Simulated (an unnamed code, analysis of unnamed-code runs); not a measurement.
# Zn_B in BP (F-43m), charge −1

One charge state (−1) of a substitutional impurity in BP (F-43m), run in a cell of 64 host atoms with 1 B taken out and 1 Zn put in.

Program: the unnamed code. Level of theory: plane-wave PAW DFT, LDA; relaxation and single points of a defect supercell at fixed charge in a uniform background. Results are calculated unless marked as measured.

**1. Set-up**

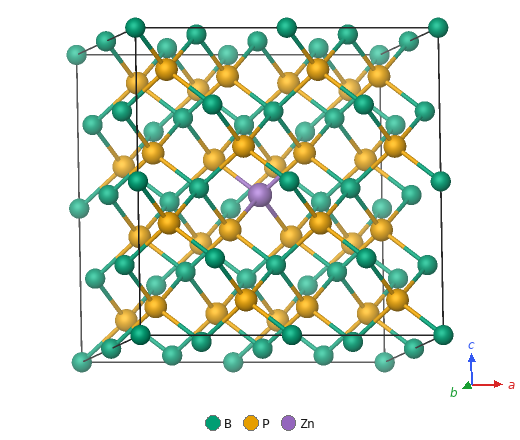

The cell as given, slightly off an axis (boron teal, phosphorus orange, zinc purple). Bonds to atoms that aren't drawn are left out. Some periodic images of atoms are drawn too.

The cell holds 64 atoms: 31 B, 32 P and 1 Zn. Its edges and angles: a = 8.981 Å, b = 8.981 Å, c = 8.981 Å, α = 90.0°, β = 90.0°, γ = 90.0°. It derives from BP (space group F-43m). Nearest the centre at fractional (0.500, 0.500, 0.500): Zn57 at 0.00 Å, P8 at 1.94 Å, P53 at 1.94 Å, P31 at 1.94 Å, P46 at 1.94 Å, B27 at 3.18 Å, B19 at 3.18 Å, B12 at 3.18 Å. The cell carries charge −1.

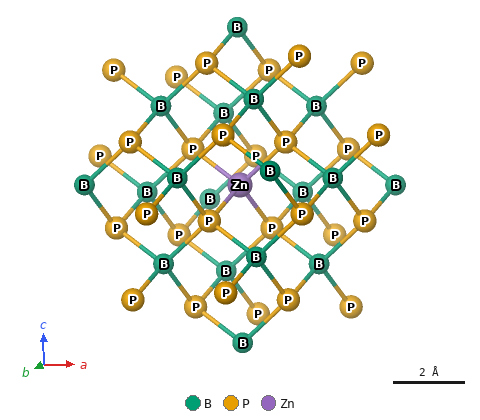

The atoms within 5 Å of the centre.

Known beforehand: the electronic dielectric constant, 9.30, and the static one, 9.45, computed on the host (DFPT, PBEsol, on the LDA cell), and a cell off the functional's own equilibrium shifts the ionic part.

The cell's shortest repeat is 9.0 Å.

**2. Geometry, LDA**

Random displacements of about 0.05 Å break the site symmetry at the start, so that the relaxation can reach a distorted minimum if there is one. Forces are taken at the zone centre alone. The cell holds 1 electron more than the neutral one, with a uniform background that keeps it neutral on the whole.

File qm1.relax_smeared/input.yaml:

```yaml
crystal:
  lattice:
    - [8.98063008, 0.0, 0.0]
    - [0.0, 0.0, -8.98063008]
    - [0.0, 8.98063008, 0.0]
  atoms:
    - { symbol: B, position: [0.0, 0.0, 0.0] }
    - { symbol: B, position: [0.0, 0.25, 0.25] }
    - { symbol: B, position: [0.25, 0.0, 0.25] }
    - { symbol: B, position: [0.25, 0.25, 0.0] }
    - { symbol: P, position: [0.125, 0.125, 0.375] }
    - { symbol: P, position: [0.125, 0.375, 0.125] }
    - { symbol: P, position: [0.375, 0.125, 0.125] }
    - { symbol: P, position: [0.375, 0.375, 0.375] }
    - { symbol: B, position: [0.0, 0.0, 0.5] }
    - { symbol: B, position: [0.0, 0.25, 0.75] }
    - { symbol: B, position: [0.25, 0.0, 0.75] }
    - { symbol: B, position: [0.25, 0.25, 0.5] }
    - { symbol: P, position: [0.125, 0.125, 0.875] }
    - { symbol: P, position: [0.125, 0.375, 0.625] }
    - { symbol: P, position: [0.375, 0.125, 0.625] }
    - { symbol: P, position: [0.375, 0.375, 0.875] }
    - { symbol: B, position: [0.0, 0.5, 0.0] }
    - { symbol: B, position: [0.0, 0.75, 0.25] }
    - { symbol: B, position: [0.25, 0.5, 0.25] }
    - { symbol: B, position: [0.25, 0.75, 0.0] }
    - { symbol: P, position: [0.125, 0.625, 0.375] }
    - { symbol: P, position: [0.125, 0.875, 0.125] }
    - { symbol: P, position: [0.375, 0.625, 0.125] }
    - { symbol: P, position: [0.375, 0.875, 0.375] }
    - { symbol: B, position: [0.0, 0.5, 0.5] }
    - { symbol: B, position: [0.0, 0.75, 0.75] }
    - { symbol: B, position: [0.25, 0.5, 0.75] }
    - { symbol: B, position: [0.25, 0.75, 0.5] }
    - { symbol: P, position: [0.125, 0.625, 0.875] }
    - { symbol: P, position: [0.125, 0.875, 0.625] }
    - { symbol: P, position: [0.375, 0.625, 0.625] }
    - { symbol: P, position: [0.375, 0.875, 0.875] }
    - { symbol: B, position: [0.5, 0.0, 0.0] }
    - { symbol: B, position: [0.5, 0.25, 0.25] }
    - { symbol: B, position: [0.75, 0.0, 0.25] }
    - { symbol: B, position: [0.75, 0.25, 0.0] }
    - { symbol: P, position: [0.625, 0.125, 0.375] }
    - { symbol: P, position: [0.625, 0.375, 0.125] }
    - { symbol: P, position: [0.875, 0.125, 0.125] }
    - { symbol: P, position: [0.875, 0.375, 0.375] }
    - { symbol: B, position: [0.5, 0.0, 0.5] }
    - { symbol: B, position: [0.5, 0.25, 0.75] }
    - { symbol: B, position: [0.75, 0.0, 0.75] }
    - { symbol: B, position: [0.75, 0.25, 0.5] }
    - { symbol: P, position: [0.625, 0.125, 0.875] }
    - { symbol: P, position: [0.625, 0.375, 0.625] }
    - { symbol: P, position: [0.875, 0.125, 0.625] }
    - { symbol: P, position: [0.875, 0.375, 0.875] }
    - { symbol: B, position: [0.5, 0.5, 0.0] }
    - { symbol: B, position: [0.5, 0.75, 0.25] }
    - { symbol: B, position: [0.75, 0.5, 0.25] }
    - { symbol: B, position: [0.75, 0.75, 0.0] }
    - { symbol: P, position: [0.625, 0.625, 0.375] }
    - { symbol: P, position: [0.625, 0.875, 0.125] }
    - { symbol: P, position: [0.875, 0.625, 0.125] }
    - { symbol: P, position: [0.875, 0.875, 0.375] }
    - { symbol: Zn, position: [0.5, 0.5, 0.5] }
    - { symbol: B, position: [0.5, 0.75, 0.75] }
    - { symbol: B, position: [0.75, 0.5, 0.75] }
    - { symbol: B, position: [0.75, 0.75, 0.5] }
    - { symbol: P, position: [0.625, 0.625, 0.875] }
    - { symbol: P, position: [0.625, 0.875, 0.625] }
    - { symbol: P, position: [0.875, 0.625, 0.625] }
    - { symbol: P, position: [0.875, 0.875, 0.875] }
  host:
    repeats: [2, 2, 2]
    atoms:
      - { symbol: B, position: [0.0, 0.0, 0.0] }
      - { symbol: B, position: [0.0, 0.5, 0.5] }
      # ... 6 more atoms of the perfect host
total_charge: -1
basis:
  ecutwfc: 420
  xc_grid: 2
hamiltonian:
  xc: lda
kpoints:
  mp_grid: { grid: [1, 1, 1] }
scf:
  occupations: { method: fermi_dirac, width: 0.01 }
  max_iter: 80
output:
  forces: true
  charged_corrections:
    epsilon: 9.3
    static_epsilon: 9.45
    defect_position: [0.5, 0.5, 0.5]
relax:
  f_tol: 0.01
  max_steps: 80
  random_displacement: { amplitude: 0.05, seed: 7583 }
checkpoint:
  write: "../qm1.relax_smeared.run"
  compress: false
  write_wavefunctions: true
  write_every: 100000
```

Launch:

```console
> dft run input.yaml --threads 4 --pin off --max-ram 8478MiB --backend cpu --events-out ev --progress --plain --runs-dir out
```

Numbers of over 12 decimals in the logs are rounded to 6 here.

What it wrote:

```text
[... repeated set-up lines and file paths are left out, and long positions are rounded to six places ...]
Engine: dft, x86_64-unknown-linux-gnu
Pseudopotentials: kind: paw
Pseudopotential: B, paw, valence charge 3, recommended cutoff 420 eV (normal), B.paw
Pseudopotential: P, paw, valence charge 5, recommended cutoff 420 eV (normal), P.paw
Pseudopotential: Zn, paw, valence charge 12, recommended cutoff 420 eV (normal), Zn.paw
Functional definition: SPW92
  exchange = slater_x
  correlation = pw_c
Crystal: 64 atoms, lattice volume = 724.303 Å³
Basis set: ecut = 420 eV, 14147 PW (Γ), exchange–correlation on 128×128×128 points (8 copies of the dense FFT grid, shifted against one another)
Bands: 197, of which v1, the nominal top of the filled ones, is band 133 counted from 1 (132 counted from 0)
Symmetry: 1 space group operations
k-points: 1
Non-local potential: B, projectors of the file, l = 0: 2, l = 1: 2, l = 2: 1
Non-local potential: P, projectors of the file, l = 0: 2, l = 1: 2, l = 2: 2
Non-local potential: Zn, projectors of the file, l = 0: 2, l = 1: 2, l = 2: 3, l = 3: 1
PAW form: soft (Blöchl's): semilocal exchange-correlation on the pseudo side does not see the compensation charge
PAW frozen core: B, regenerated for the run's functional, and the local potential with it (the file was generated under x = pbe(κ = 0.804, μ = 0.219515), c = pbe(β = 0.066725))
PAW frozen core: P, regenerated for the run's functional, and the local potential with it (the file was generated under x = pbe(κ = 0.804, μ = 0.219515), c = pbe(β = 0.066725))
PAW frozen core: Zn, regenerated for the run's functional, and the local potential with it (the file was generated under x = pbe(κ = 0.804, μ = 0.219515), c = pbe(β = 0.066725))
PAW one-centre angular grid: B, 110 points (default); XC on 64 Gauss nodes
PAW one-centre angular grid: P, 110 points (default); XC on 64 Gauss nodes
PAW one-centre angular grid: Zn, 590 points (default); XC on 64 Gauss nodes
Initial density: superposition of atomic densities (neutral atoms scaled as one to the charged cell's electrons: chi_scale 0, normalization atom), corrected by the library's trained network
Initial wavefunctions: pseudopotential atomic-orbital guess
Functional: x = slater, c = lda
SCF iter   1: F=—  HF=-31124.736175 eV  |F-HF|=—  |Δ(HF+E_count)|=         —  Δρ=7.58e-3  dr2=2.86e-1  ethr=1.77e-3  ⟨swp⟩=7.0  Hψ=984  notcnv=0  defer=26
preconditioner: auto → Resta (q_TF=auto, 2.309 Å⁻¹)  ε∞=5.3  [insulator: Δε(μ)=0.833 eV  Ē_g=10.874 eV  σ=0.010 eV  W_gap=1.00  n_scr=146 (ndim 8)  ℏωp=22.5 eV  f_vac=0.000  D(μ)=0.00/eV (n_scr^D=0)  ε∞_Penn≈5.3]
SCF iter   2: F=—  HF=-31124.658224 eV  |F-HF|=—  |Δ(HF+E_count)|=   7.80e-2  Δρ=3.19e-3  dr2=6.05e-2  ethr=1.07e-4  ⟨swp⟩=2.0  Hψ=343  notcnv=0  defer=58
SCF iter   3: F=—  HF=-31124.636866 eV  |F-HF|=—  |Δ(HF+E_count)|=   2.14e-2  Δρ=2.25e-3  dr2=2.29e-2  ethr=2.27e-5  ⟨swp⟩=3.0  Hψ=263  notcnv=0  defer=58
SCF iter   4: F=—  HF=-31124.628242 eV  |F-HF|=—  |Δ(HF+E_count)|=   8.62e-3  Δρ=4.43e-4  dr2=1.10e-3  ethr=8.59e-6  ⟨swp⟩=2.0  Hψ=265  notcnv=0  defer=58
SCF iter   5: F=—  HF=-31124.628708 eV  |F-HF|=—  |Δ(HF+E_count)|=   4.66e-4  Δρ=1.26e-4  dr2=9.51e-5  ethr=4.13e-7  ⟨swp⟩=2.0  Hψ=236  notcnv=0  defer=58
SCF iter   6: F=-31124.628680 eV  HF=-31124.628679 eV  |F-HF|=5.78e-7  |Δ(HF+E_count)|=   2.89e-5  Δρ=2.11e-5  dr2=2.31e-6  ethr=9.40e-10  ⟨swp⟩=3.0  Hψ=717  notcnv=0
SCF 1 converged in 6 iterations: F = -31124.628680 eV  dr2 = 2.31e-6
  greatest PAW one-centre occupation: 0.977 electrons in one spin orbital (limit 2), on the Zn atom at site 56 (counted from 0), in its partial waves of l = 2
relax step   1: F+E_penalty+E_count = -31124.62867980 eV  Δ(F+E_penalty+E_count) = +0.000e0 eV  max|allowed force component| = 5.412e0 eV/Å  Δτ_max = 0.0000 Å  (6 SCF iters, dr2 threshold 2.50e-6 eV, accepted)
[... the SCF cycles and remarks between the steps are left out from here to the last step ...]
relax step   2: F+E_penalty+E_count = -31128.45695867 eV  Δ(F+E_penalty+E_count) = -3.828e0 eV  max|allowed force component| = 1.235e0 eV/Å  Δτ_max = 0.1956 Å  (6 SCF iters, dr2 threshold 1.00e-4 eV, accepted)
relax step   3: F+E_penalty+E_count = -31129.03380265 eV  Δ(F+E_penalty+E_count) = -5.768e-1 eV  max|allowed force component| = 3.413e-2 eV/Å  Δτ_max = 0.0543 Å  (6 SCF iters, dr2 threshold 9.53e-5 eV, accepted)
relax step   4: F+E_penalty+E_count = -31129.03380859 eV  Δ(F+E_penalty+E_count) = -5.947e-6 eV  max|allowed force component| = 3.426e-2 eV/Å  Δτ_max = 0.0000 Å  (4 SCF iters, accepted)
SCF iter   1: F=—  HF=-31129.033904 eV  |F-HF|=—  |Δ(HF+E_count)|=         —  Δρ=2.85e-4  dr2=5.66e-4  ethr=3.70e-6  ⟨swp⟩=5.0  Hψ=467  notcnv=0  defer=58
SCF iter   2: F=—  HF=-31129.033762 eV  |F-HF|=—  |Δ(HF+E_count)|=   1.43e-4  Δρ=1.42e-4  dr2=1.12e-4  ethr=2.13e-7  ⟨swp⟩=2.0  Hψ=228  notcnv=0  defer=58
SCF iter   3: F=—  HF=-31129.033709 eV  |F-HF|=—  |Δ(HF+E_count)|=   5.31e-5  Δρ=4.22e-5  dr2=7.66e-6  ethr=4.21e-8  ⟨swp⟩=2.0  Hψ=235  notcnv=0  defer=58
SCF iter   4: F=—  HF=-31129.034390 eV  |F-HF|=—  |Δ(HF+E_count)|=   6.81e-4  Δρ=2.25e-5  dr2=2.39e-6  ethr=2.88e-9  ⟨swp⟩=2.0  Hψ=250  notcnv=0  defer=58
SCF iter   5: F=—  HF=-31129.034389 eV  |F-HF|=—  |Δ(HF+E_count)|=   9.17e-7  Δρ=6.50e-6  dr2=2.21e-7  ethr=8.97e-10  ⟨swp⟩=2.0  Hψ=227  notcnv=0  defer=58
SCF iter   6: F=-31129.034389 eV  HF=-31129.034389 eV  |F-HF|=6.02e-9  |Δ(HF+E_count)|=   6.04e-8  Δρ=1.17e-6  dr2=9.00e-9  ethr=3.76e-11  ⟨swp⟩=5.0  Hψ=561  notcnv=0
SCF 5 converged in 6 iterations: F = -31129.034389 eV  dr2 = 9.00e-9
relax step   5: F+E_penalty+E_count = -31129.03438869 eV  Δ(F+E_penalty+E_count) = -5.801e-4 eV  max|allowed force component| = 8.440e-3 eV/Å  Δτ_max = 0.0036 Å  (6 SCF iters, accepted)
NSCF: frozen V_eff on 1 k-points
the band table was solved once a step of the walk had ended and its energy, with any forces and stress, was formed, with the checks that follow a solve (1115 applications of the Hamiltonian). They found nothing against the state; [...]
SCF converged after 6 iterations
Free energy (F): -31129.034389 eV
Harris-Foulkes:  -31129.034389 eV  (|F-HF|=6.02e-9)
Internal energy: -31129.034389 eV  (E = F + TS)
E sigma→0 (E₀):  -31129.034389 eV
Fermi energy:    10.435701 eV
--- Per-component energies (eV) ---
  E_band       = 828.656857
  E_kinetic    = 4107.059711
  E_local      = -4331.933607  (includes V_loc(G=0)·N_el)
  E_nonlocal   = 2108.699110
  E_hartree    = 1491.459056
  E_xc         = -3166.447973
  E_vxc        = -3286.410356  (∫ρ·V_xc dr)
  E_paw        = -21286.873745  (= ΣΔE_a)
  E_vpaw       = -751.678941  (= ΣTr[D̂ρ^β])
  E_aug_tail   = -0.000395  (compensation charges beyond the density's cutoff)
  E_ewald      = -10057.729798
  E_core_change = 6.733252  (= ΣΔE_core)
  E_smearing   = -0.000000  (= −TS)
  E_closure    = -0.000000  (closes the sum)
  E_deformation_potential = -16.902880  (in the stress; not in F)
  Σ components = -31129.034389   (vs F -31129.034389, Δ=0.00e0)
--- Forces (eV/Å), atoms counted from 1 ---
  atom   1  B     -0.00120447    -0.00063393    -0.00102505
  atom   2  B     -0.00133790     0.00297411    -0.00164944
  [... 5 atoms left out ...]
  atom   8  P     -0.00243521    -0.00060446     0.00038359
  [... 3 atoms left out ...]
  atom  12  B     -0.00448846    -0.00000056     0.00252056
  [... 6 atoms left out ...]
  atom  19  B     -0.00315039    -0.00390849     0.00322619
  [... 7 atoms left out ...]
  atom  27  B     -0.00211746     0.00473098    -0.00322475
  [... 3 atoms left out ...]
  atom  31  P      0.00395162    -0.00282342    -0.00019755
  [... 10 atoms left out ...]
  atom  42  B      0.00319504     0.00277738     0.00347495
  [... 1 atom left out ...]
  atom  44  B      0.00346504     0.00280809     0.00440164
  [... 1 atom left out ...]
  atom  46  P      0.00049604    -0.00045542    -0.00144275
  [... 6 atoms left out ...]
  atom  53  P     -0.00285717    -0.00106388    -0.00054978
  [... 3 atoms left out ...]
  atom  57  Zn    -0.00104216     0.00071159     0.00128729
  [... 7 atoms left out ...]
  max |Σ_I F_I| component: 1.87e-6 eV/Å
--- Charged-cell corrections in eV (Makov–Payne, q = -1.000 e, ε = 9.450) ---
  F (periodic)     = -31129.034389  (uncorrected; the corrections below are reported, never added to it)
  E_corr1          = +0.240707  (monopole, q²α_M/2εL)
  F Makov-Payne    = -31128.793682  (F + E_corr1; no measured alignment; for a localised charge, not one spread in a band: unchecked)
  no potential alignment in this run, which stands beside a crystal: run the host's input off dft write-host-input, and read the two finished runs by dft place-levels (neither reads a slab, a wire or a sheet, whose cell leaves a vacuum)
--- Band table (eV) ---
  k-point 0: bands = ["-6.0728", "-4.6194", "-4.6192", "-4.5690", [... 189 left out ...] "16.2511", "16.2580", "16.2581", "16.3366"]
--- Relaxed structure (5 steps of the walk, 5 accepted, 0 SCFs on fresh bases) ---
  F+E_penalty+E_count = -31129.03438869 eV   max|allowed force component| = 8.440e-3 eV/Å
  atoms:
    - { symbol: B, position: [-0.000542, -0.000564, -0.000119] }
    - { symbol: B, position: [-0.000740, 0.249486, 0.249929] }
    [... 5 atoms left out ...]
    - { symbol: P, position: [0.361176, 0.361130, 0.361549] }
    [... 3 atoms left out ...]
    - { symbol: B, position: [0.245498, 0.245446, 0.498429] }
    [... 6 atoms left out ...]
    - { symbol: B, position: [0.245472, 0.498005, 0.245884] }
    [... 7 atoms left out ...]
    - { symbol: B, position: [0.245404, 0.500849, 0.753865] }
    [... 3 atoms left out ...]
    - { symbol: P, position: [0.361074, 0.637783, 0.638267] }
    [... 10 atoms left out ...]
    - { symbol: B, position: [0.500864, 0.245455, 0.753889] }
    [... 1 atom left out ...]
    - { symbol: B, position: [0.753469, 0.245436, 0.501286] }
    [... 1 atom left out ...]
    - { symbol: P, position: [0.637817, 0.361070, 0.638233] }
    [... 6 atoms left out ...]
    - { symbol: P, position: [0.637836, 0.637806, 0.361531] }
    [... 3 atoms left out ...]
    - { symbol: Zn, position: [0.499499, 0.499496, 0.499920] }
    [... 7 atoms left out ...]
```

It took 7.2 s on 4 threads of Intel Xeon 6975P-C (Granite Rapids), shared host; peak memory 0.82 GiB.

Step by step:

```
step  energy less that of the first step (eV)  largest force component (eV/Å)
   1                                   0.0000                          5.4122
   2                                  -3.8283                          1.2350
   3                                  -4.4051                          0.0341
   4                                  -4.4051                          0.0343
   5                                  -4.4057                          0.0084
```

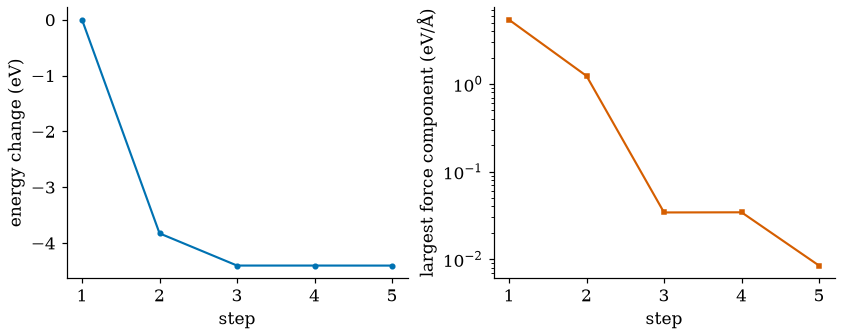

Energy and largest force along the relaxation.

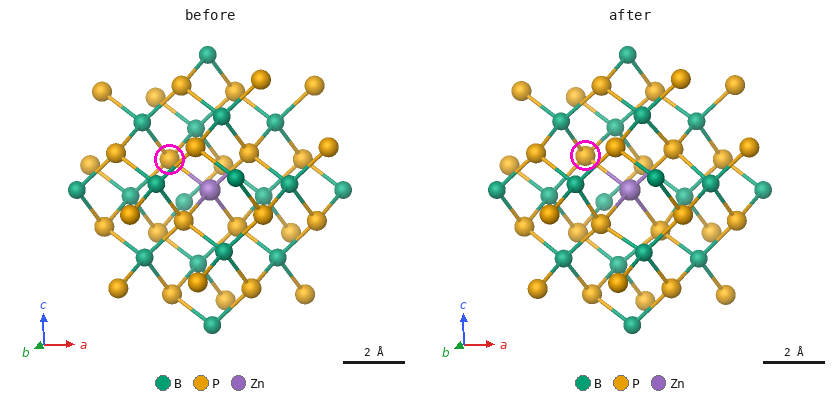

Before and after: the atoms that start within 5 Å of the centre. P31, which moves most, is ringed if it is among them.

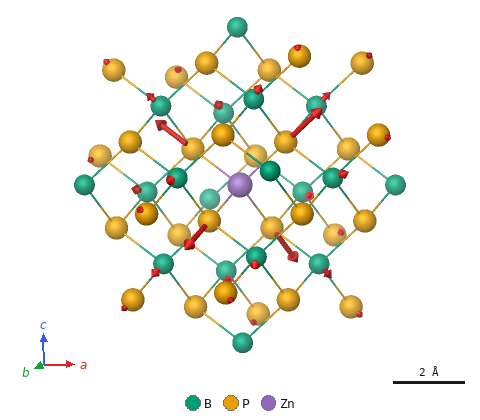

Displacements in the relaxation from the typed sites near the centre, exaggerated, the mean shift taken out; the longest in the cell stands for 0.21 Å.

The atoms that moved most (Å, from the sites as typed, ahead of the random displacement, the mean shift of all atoms taken out):

```
atom      dx      dy      dz  length
 P31  -0.120   0.120  -0.120   0.208
 P53   0.120  -0.120  -0.120   0.208
 P46   0.120   0.120   0.120   0.208
  P8  -0.119  -0.120   0.120   0.207
 B60   0.036  -0.013  -0.036   0.053
 B27  -0.036   0.036  -0.013   0.053
 B58  -0.013   0.036  -0.036   0.053
 B44   0.036   0.013   0.036   0.052
```

The largest force component ends at 0.0084 eV/Å, within the tolerance of 0.01 eV/Å. The energy fell by 4.41 eV, counted from the randomly displaced start.

Neighbours of Zn57 at the end:

```
atom  distance (Å)
 P53         2.152
 P46         2.152
  P8         2.152
 P31         2.152
 B59         3.225
 B58         3.225
 B60         3.226
 B28         3.226
 B51         3.226
 B50         3.226
 B42         3.226
 B44         3.226
 B27         3.226
 B12         3.226
 B19         3.226
 B34         3.227
```

(Part 1 of 2 ends here.)

[Logs are printed without paths, hosts, clocks, repeated set-up lines and the standing remarks that a program may print on its own settings, such as how far it seeks lower states.]

[Hosts, paths, dates, database ids (printed as entryN), source tags and the programs' standing remarks are cut or masked in the printed files.]

[A defect's name tells the site on which it was built; relaxed atoms can leave that site.]

[For some hosts the program warned that the k-mesh of the response run may be too coarse for force constants and the static dielectric constant; such warnings are not shown here.]
